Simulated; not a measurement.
# CH5BOSi: one molecule under many settings

Aim: run CH5BOSi under a spread of inputs, and see what each costs and gives.

Method: the settings change from run to run; program: unnamed code, Gaussian basis.

## 1. The relaxed structure

The structure was relaxed beforehand with PBE0-D4 in a triple-zeta def2 set.

SMILES `B[SiH]1CO1`, 9 atoms, charge 0, spin multiplicity 1.

Atoms are counted from 1 here; the program's logs count them from 0.

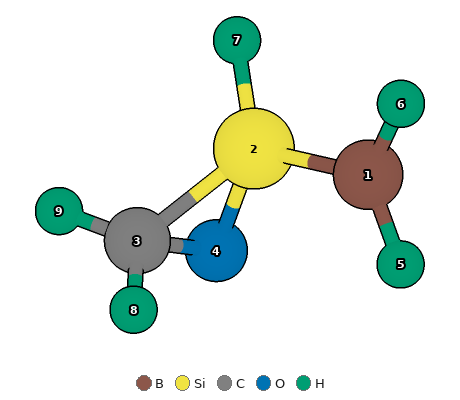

The structure; boron brown, silicon yellow, carbon grey, oxygen blue, hydrogen teal; atoms are numbered from 1 in the order of the file.

Geometry (Å):

```tsv
atom	x (Å)	y (Å)	z (Å)
B1	-0.41960	1.73706	-0.09587
Si2	0.50927	0.09356	0.48243
C3	0.01584	-1.46843	-0.34831
O4	-0.40777	-1.22071	1.00137
H5	-1.60808	1.73088	-0.20858
H6	0.18541	2.71633	-0.41612
H7	1.86201	0.14090	1.08702
H8	-0.79641	-1.50696	-1.07129
H9	0.74783	-2.26893	-0.44777
```

## 2. RPBE/cc-pVDZ

This run has finite nuclei, D4 dispersion.

File in.yaml:

```yaml
crystal:
  periodic: [false, false, false]
  atoms:
    - {symbol: B, position_ang: [-0.419598, 1.737058, -0.095867]}
    - {symbol: Si, position_ang: [0.509268, 0.093556, 0.482430]}
    - {symbol: C, position_ang: [0.015842, -1.468427, -0.348308]}
    - {symbol: O, position_ang: [-0.407770, -1.220710, 1.001375]}
    - {symbol: H, position_ang: [-1.608076, 1.730878, -0.208576]}
    - {symbol: H, position_ang: [0.185407, 2.716332, -0.416119]}
    - {symbol: H, position_ang: [1.862010, 0.140899, 1.087019]}
    - {symbol: H, position_ang: [-0.796412, -1.506960, -1.071287]}
    - {symbol: H, position_ang: [0.747830, -2.268928, -0.447769]}
basis:
  gaussian: {orbitals: cc-pVDZ, nuclear_model: gaussian}
hamiltonian: {xc: {name: RPBE}, dispersion: d4}
output: {forces: true}
```

Launch:

```
dft run in.yaml --threads 2 --pin off --events-out ev --progress --plain --max-ram 4352MiB
```

What it wrote, cut to the lines that bear on the results:

```text
Functional definition: RPBE
  name "RPBE"
  cite "Hammer, Hansen & Nørskov, Phys. Rev. B 59, 7413 (1999) doi:10.1103/PhysRevB.59.7413"
  cite "Perdew, Burke & Ernzerhof, Phys. Rev. Lett. 77, 3865 (1996) doi:10.1103/PhysRevLett.77.3865"
[...]
997 factors; their error is unknown
[...]
mean field -11716.93585965 eV, -430.5894508177 hartree, gradient 1.3e-5 eV, S^2 0.000000; 0 other end points of the search recorded, 0 dependent functions left out
[...]
reference -11716.93589365 eV, -430.5894520674 hartree; 19, 19 occupied and 66, 66 virtual orbitals, 997 factors
Total energy: -11717.51770182 eV, -430.6108331230 hartree
Atom 0 at    -0.419598     1.737058    -0.095867 Å, force     0.197483    -0.320505     0.067873 eV/Å
Atom 1 at     0.509268     0.093556     0.482430 Å, force     0.853010     2.168070    -0.290267 eV/Å
Atom 2 at     0.015842    -1.468427    -0.348308 Å, force    -0.129004    -0.371032    -0.213512 eV/Å
Atom 3 at    -0.407770    -1.220710     1.001375 Å, force    -1.181117    -1.418846     1.038661 eV/Å
Atom 4 at    -1.608076     1.730878    -0.208576 Å, force    -0.501287    -0.031836    -0.052833 eV/Å
Atom 5 at     0.185407     2.716332    -0.416119 Å, force     0.268278     0.411989    -0.100379 eV/Å
Atom 6 at     1.862010     0.140899     1.087019 Å, force     0.443082    -0.044543     0.123164 eV/Å
Atom 7 at    -0.796412    -1.506960    -1.071287 Å, force    -0.449296     0.025277    -0.468267 eV/Å
Atom 8 at     0.747830    -2.268928    -0.447769 Å, force     0.498851    -0.418574    -0.104440 eV/Å
Dipole moment:     0.150863     0.061448    -0.196993 e Å
```

Run time: 1.1 s. Hardware: 2 threads of Arm Neoverse V2, shared host.

Largest force 2.348 eV/Å, dipole 1.23 D.

## 3. r2SCAN0/def2-SVPD

This run has coordinates scaled by 1.25, D3(BJ) dispersion.

File in.yaml:

```yaml
crystal:
  periodic: [false, false, false]
  atoms:
    - {symbol: B, position_ang: [-0.524498, 2.171323, -0.119834]}
    - {symbol: Si, position_ang: [0.636585, 0.116945, 0.603037]}
    - {symbol: C, position_ang: [0.019803, -1.835534, -0.435385]}
    - {symbol: O, position_ang: [-0.509712, -1.525887, 1.251719]}
    - {symbol: H, position_ang: [-2.010095, 2.163598, -0.260720]}
    - {symbol: H, position_ang: [0.231758, 3.395415, -0.520149]}
    - {symbol: H, position_ang: [2.327512, 0.176124, 1.358774]}
    - {symbol: H, position_ang: [-0.995516, -1.883700, -1.339109]}
    - {symbol: H, position_ang: [0.934788, -2.836160, -0.559711]}
basis:
  gaussian: {orbitals: def2-SVPD}
hamiltonian: {xc: {name: r2SCAN0}, dispersion: d3bj}
```

Launched as before.

What it wrote, cut to the lines that bear on the results:

```text
Warning: the engine holds no damping parameters fitted to this dispersion correction and functional, so the run takes those fitted to r2scan0 beside the three-body term, which d3bj leaves out (hamiltonian.dispersion, under Limitations)
Functional definition: r2SCAN0
  name "r2SCAN0"
  cite "Bursch, Neugebauer, Ehlert & Grimme, J. Chem. Phys. 156, 134105 (2022) doi:10.1063/5.0086040"
  cite "Furness, Kaplan, Ning, Perdew & Sun, J. Phys. Chem. Lett. 11, 8208 (2020) doi:10.1021/acs.jpclett.0c02405"
  cite "Furness, Kaplan, Ning, Perdew & Sun, J. Phys. Chem. Lett. 11, 9248 (2020) doi:10.1021/acs.jpclett.0c03077"
  parent r2scan
[...]
1078 factors; their error is unknown
[...]
mean field -11700.79861754 eV, -429.9964181085 hartree, gradient 9.9e-6 eV, S^2 0.000000; 0 other end points of the search recorded, 0 dependent functions left out
reference -11700.79862999 eV, -429.9964185659 hartree; 19, 19 occupied and 108, 108 virtual orbitals, 1078 factors
Total energy: -11700.86713564 eV, -429.9989361022 hartree
```

Wall time 2.8 s (2 threads of Arm Neoverse V2, shared host).

## 4. RPBE/6-31G*

This run has a point charge of 1.00 e beside it.

File in.yaml:

```yaml
crystal:
  periodic: [false, false, false]
  atoms:
    - {symbol: B, position_ang: [-0.419598, 1.737058, -0.095867]}
    - {symbol: Si, position_ang: [0.509268, 0.093556, 0.482430]}
    - {symbol: C, position_ang: [0.015842, -1.468427, -0.348308]}
    - {symbol: O, position_ang: [-0.407770, -1.220710, 1.001375]}
    - {symbol: H, position_ang: [-1.608076, 1.730878, -0.208576]}
    - {symbol: H, position_ang: [0.185407, 2.716332, -0.416119]}
    - {symbol: H, position_ang: [1.862010, 0.140899, 1.087019]}
    - {symbol: H, position_ang: [-0.796412, -1.506960, -1.071287]}
    - {symbol: H, position_ang: [0.747830, -2.268928, -0.447769]}
basis:
  gaussian: {orbitals: "6-31G*", point_charges: [{charge: 1.00, position_ang: [4.823, -0.996, -0.202]}]}
hamiltonian: {xc: {name: RPBE}}
output: {forces: true}
```

The command is unchanged.

What it wrote, cut to the lines that bear on the results:

```text
Functional definition: RPBE
  name "RPBE"
  cite "Hammer, Hansen & Nørskov, Phys. Rev. B 59, 7413 (1999) doi:10.1103/PhysRevB.59.7413"
  cite "Perdew, Burke & Ernzerhof, Phys. Rev. Lett. 77, 3865 (1996) doi:10.1103/PhysRevLett.77.3865"
[...]
869 factors; their error is unknown
[...]
mean field -11716.51598889 eV, -430.5740208520 hartree, gradient 5.9e-5 eV, S^2 0.000000; 0 other end points of the search recorded, 0 dependent functions left out
[...]
reference -11716.51601884 eV, -430.5740219526 hartree; 19, 19 occupied and 55, 55 virtual orbitals, 869 factors
Total energy: -11716.51601884 eV, -430.5740219526 hartree
Atom 0 at    -0.419598     1.737058    -0.095867 Å, force     0.061510     0.125127    -0.002583 eV/Å
Atom 1 at     0.509268     0.093556     0.482430 Å, force     0.006822     1.540318    -0.060875 eV/Å
Atom 2 at     0.015842    -1.468427    -0.348308 Å, force    -0.034532    -0.460195    -0.361005 eV/Å
Atom 3 at    -0.407770    -1.220710     1.001375 Å, force    -0.531978    -0.840856     0.763010 eV/Å
Atom 4 at    -1.608076     1.730878    -0.208576 Å, force    -0.207309    -0.049933    -0.026456 eV/Å
Atom 5 at     0.185407     2.716332    -0.416119 Å, force     0.131999     0.214581    -0.060603 eV/Å
Atom 6 at     1.862010     0.140899     1.087019 Å, force     0.641838    -0.093531     0.136227 eV/Å
Atom 7 at    -0.796412    -1.506960    -1.071287 Å, force    -0.248140    -0.011690    -0.333455 eV/Å
Atom 8 at     0.747830    -2.268928    -0.447769 Å, force     0.243606    -0.442645    -0.095772 eV/Å
Dipole moment:    -0.130408     0.179871    -0.235289 e Å
```

It took 1.1 s on 2 threads of Arm Neoverse V2, shared host.

Largest force 1.542 eV/Å, dipole 1.55 D.

## 5. SPW92/def2-TZVPD

Options: density fitting with def2-universal-jkfit.

Changes to in.yaml since step 4:

```diff
@@ -13,4 +13,3 @@
 basis:
-  gaussian: {orbitals: "6-31G*", point_charges: [{charge: 1.00, position_ang: [4.823, -0.996, -0.202]}]}
-hamiltonian: {xc: {name: RPBE}}
-output: {forces: true}
+  gaussian: {orbitals: def2-TZVPD, fitting: {mean_field: def2-universal-jkfit}}
+hamiltonian: {xc: {name: SPW92}}
```

The command is unchanged.

What it wrote:

```text
Functional definition: SPW92
  name "SPW92"
  cite "Dirac, Proc. Camb. Phil. Soc. 26, 376 (1930) doi:10.1017/S0305004100016108"
  cite "Slater, Phys. Rev. 81, 385 (1951) doi:10.1103/PhysRev.81.385"
  cite "Perdew & Wang, Phys. Rev. B 45, 13244 (1992) doi:10.1103/PhysRevB.45.13244"
  exchange = slater_x
  correlation = pw_c
445 factors; integrals over basis functions are off by at most 8.8e-1 eV
mean field evaluation 1: about -11643.9240 eV, gradient 6.9e1 eV
mean field evaluation 2: about -11532.2879 eV, gradient 1.9e2 eV
mean field evaluation 4: about -11654.2802 eV, gradient 1.8e1 eV
mean field evaluation 8: about -11654.9210 eV, gradient 1.8e-1 eV
mean field evaluation 16: about -11654.9230 eV, gradient 3.1e-5 eV
mean field -11654.92301468 eV, -428.3105207989 hartree, gradient 3.1e-5 eV, S^2 0.000000; 0 other end points of the search recorded, 0 dependent functions left out
reference -11654.92306889 eV, -428.3105227912 hartree; 19, 19 occupied and 183, 183 virtual orbitals, 445 factors
Total energy: -11654.92306889 eV, -428.3105227912 hartree
```

Wall time 1.2 s (2 threads of Arm Neoverse V2, shared host).

## 6. wB97/x2c-TZVPPall

This run has atoms shaken by 0.08 Å, density fitting with def2-universal-jkfit, a point charge of 0.50 e beside it.

File in.yaml:

```yaml
crystal:
  periodic: [false, false, false]
  atoms:
    - {symbol: B, position_ang: [-0.513622, 1.735921, -0.169401]}
    - {symbol: Si, position_ang: [0.410106, -0.012300, 0.435494]}
    - {symbol: C, position_ang: [-0.129601, -1.427348, -0.268557]}
    - {symbol: O, position_ang: [-0.375127, -1.219183, 0.999118]}
    - {symbol: H, position_ang: [-1.575205, 1.830554, -0.218969]}
    - {symbol: H, position_ang: [0.232263, 2.835940, -0.334758]}
    - {symbol: H, position_ang: [1.882656, 0.117003, 1.228401]}
    - {symbol: H, position_ang: [-0.834496, -1.513861, -1.078391]}
    - {symbol: H, position_ang: [0.735362, -2.165521, -0.480474]}
basis:
  gaussian: {orbitals: x2c-TZVPPall, fitting: {mean_field: def2-universal-jkfit}, point_charges: [{charge: 0.50, position_ang: [5.166, -0.290, 0.298]}]}
hamiltonian: {xc: {name: wB97}}
```

Launched as before.

What it wrote, cut to the lines that bear on the results:

```text
Functional definition: wB97
  name "wB97"
  cite "Chai & Head-Gordon, J. Chem. Phys. 128, 084106 (2008) doi:10.1063/1.2834918"
  cite "Becke, J. Chem. Phys. 107, 8554 (1997) doi:10.1063/1.475007"
[...]
  # The coefficients of nought are those of the uniform gas.
[...]
      + integral(e_c_pw_opposite_spin*poly(b97_u_opposite, 1, cos1, cos2, cos3, cos4))
445 factors; integrals over basis functions are off by at most 1.2e0 eV
445 factors; integrals over basis functions are off by at most 1.1e-4 eV
[...]
mean field -11735.26011222 eV, -431.2628546792 hartree, gradient 7.4e-5 eV, S^2 0.000000; 0 other end points of the search recorded, 0 dependent functions left out
reference -11735.26010043 eV, -431.2628542458 hartree; 19, 19 occupied and 186, 186 virtual orbitals, 445 factors
Total energy: -11735.26010043 eV, -431.2628542458 hartree
Relativity: scalar
```

Wall time 5 s (2 threads of Arm Neoverse V2, shared host); peak memory 0.37 GiB.

(Continued in part 2 of 2.)
